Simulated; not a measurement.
# Phonons of FeGe

FeGe in the hexagonal space group P6/mmm, a = 4.899 Å and c = 3.975 Å. Frequencies computed with PBEsol by linear response on a 3 × 3 × 3 mesh of wavevectors (a plane-wave cutoff of 420 eV and 9 × 9 × 9 k-points), at the computed lattice constants. The density of states beside it is slightly smoothed. Dots mark the points of the path between which the lines are smooth curves.

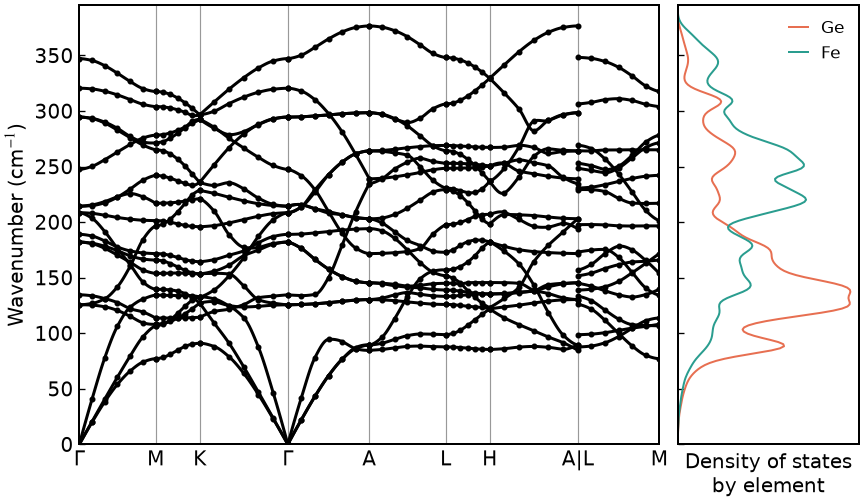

**How many atoms does the primitive cell hold, judging by the number of branches?** Six: there are 18 branches, three for each atom.

**What is the highest frequency on the path, in cm⁻¹ and in meV?** 377 cm⁻¹, which is 46.7 meV.

**What do the slopes of the acoustic branches at Γ tell?** Next to Γ, towards M, the slopes of the three acoustic branches are 3.0, 3.1 and 6.2 km/s; these are the speeds of sound in that direction.

In the lowest 30 % of the frequency range Ge has 71 % of the density of states, in the highest quarter Fe has 69 %.

The run is spin-polarised and ferromagnetic; other magnetic orders weren't compared here.

Measured cost: 2.2 min on 1 × NVIDIA GB200 (shared by up to 2 runs) with 16 threads of Arm Neoverse V2, shared host (DFPT phonons and electron-phonon coupling, PBEsol, spin-polarised, FeGe, 6 atoms, k-mesh 9×9×9, cutoff 420 eV, q-mesh 3×3×3, dense mesh 12×12×16).
